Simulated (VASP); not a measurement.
# Sb₂Se₃: electron bands by PBEsol and TB-mBJ

Antimonselite (Sb₂Se₃) (space group Pnma, No. 62), a = 11.287 Å, b = 3.935 Å and c = 11.083 Å. The same cell and path were run with PBEsol and TB-mBJ in VASP. Each set has its zero at its own valence-band top.

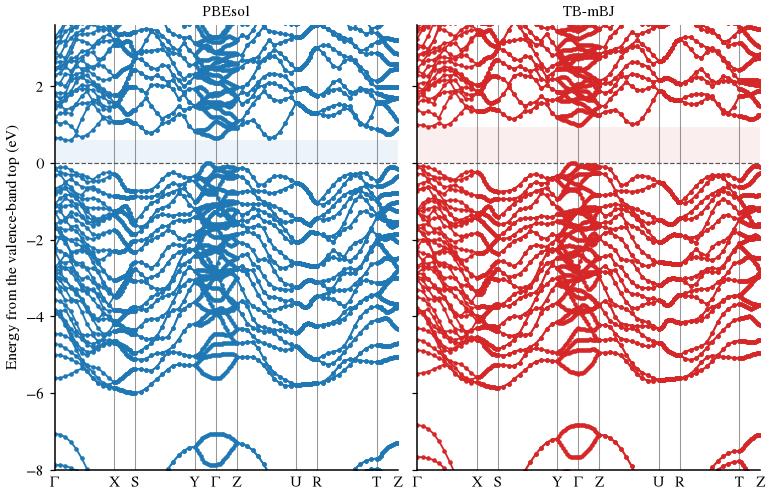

| functional | gap on the path (eV) | smallest vertical gap (eV) | valence top | conduction bottom |
| --- | --- | --- | --- | --- |
| PBEsol | 0.59 | 0.70 | between Γ and Y (about 36 % of the way from Γ) | between Γ and X (about 27 % of the way from Γ) |
| TB-mBJ | 0.94 | 1.02 | between Γ and Y (about 27 % of the way from Γ) | between Γ and X (about 18 % of the way from Γ) |

TB-mBJ gives the widest gap on this path, 0.94 eV, and PBEsol the narrowest, 0.59 eV: 0.35 eV apart. The place of a band edge changes with the functional, as the table shows. The run leaves out spin–orbit coupling, which for Sb splits and shifts bands noticeably.

Values given without a source come from calculations.

Measured cost of the runs behind these results (VASP, SCF and bands, Sb2Se3, 20 atoms, k-mesh 2×6×2, cutoff 400 eV), all on 8 MPI ranks of AMD EPYC 7R43 (Zen 3), shared host:

| level | wall time |
| --- | --- |
| PBEsol+D3(BJ) | 7.1 min |
| TB-mBJ | 9.5 min |
